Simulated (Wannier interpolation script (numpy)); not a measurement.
# The intrinsic spin Hall effect of HgPt

HgPt (space group P4/mmm, No. 123), with a = 2.971 Å and c = 3.825 Å. PBE with spin–orbit coupling in Quantum ESPRESSO, Wannier interpolation from 5 × 5 × 4 to 70 × 70 × 56 k-points, with Fermi occupations at 300 K. The component σ^z_xy gives the flow along x of spin along z when the field points along y; the unit is (ħ/e) S/cm, and numbers given in ħ/2e are twice as large. Here x lies along a and z along c.

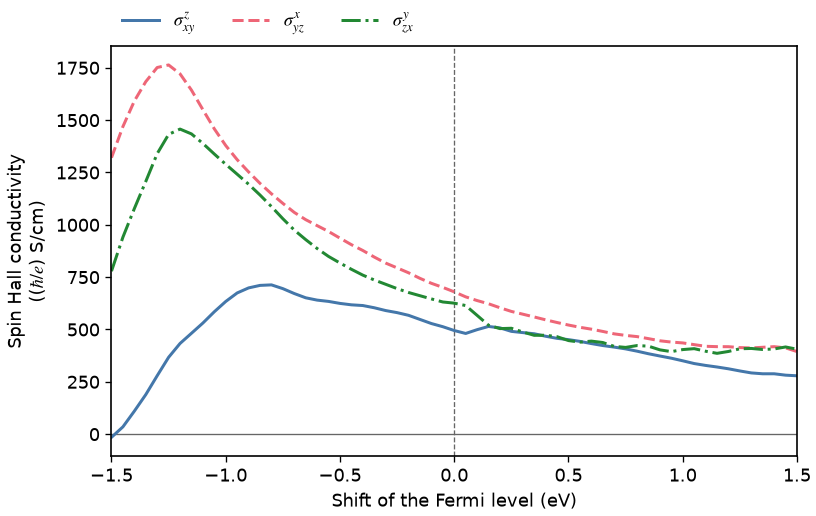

The component σ^z_xy of the neutral crystal, at zero shift, is 494 (ħ/e) S/cm. Within 0.1 eV to either side it stays between 480 and 528 (ħ/e) S/cm. σ^z_xy changes sign at about −1.50 eV. σ^z_xy lies farthest from zero at −0.80 eV, with 713 (ħ/e) S/cm. The unnamed code, with its own potentials, gives 515 (ħ/e) S/cm for the same cell (σ^z_xy). The other components shown are σ^x_yz = 679 and σ^y_zx = 625 (ħ/e) S/cm at the Fermi level, so the response depends on how spin and current lie to the crystal axes. Moving along the axis means filling or emptying the same bands, so it only hints at what an alloy would do. Only the intrinsic part is computed, which comes from the bands of the perfect crystal; scattering at impurities adds to it in experiment.

Wall times in the study that this comes from, which may hold more runs than are used here (PBE, spin-orbit, HgPt, 2 atoms, cutoff 966 eV), on shared hosts:

| program | run | k-mesh | hardware | wall time |
| --- | --- | --- | --- | --- |
| Quantum ESPRESSO's pw.x | SCF | 7×7×6 | 2 MPI ranks of Arm Neoverse V1 | 79 s |
| Quantum ESPRESSO's pw.x | states at fixed density | 5×5×4 | 2 MPI ranks of Arm Neoverse V1 | 5.3 min |
| Wannier interpolation script | sums over meshes up to 70×70×56 | 5×5×4 | 2 threads of Arm Neoverse V1 | 68 s |

Each time is that of one step. Some steps read the files of earlier runs, which need not all be listed here.
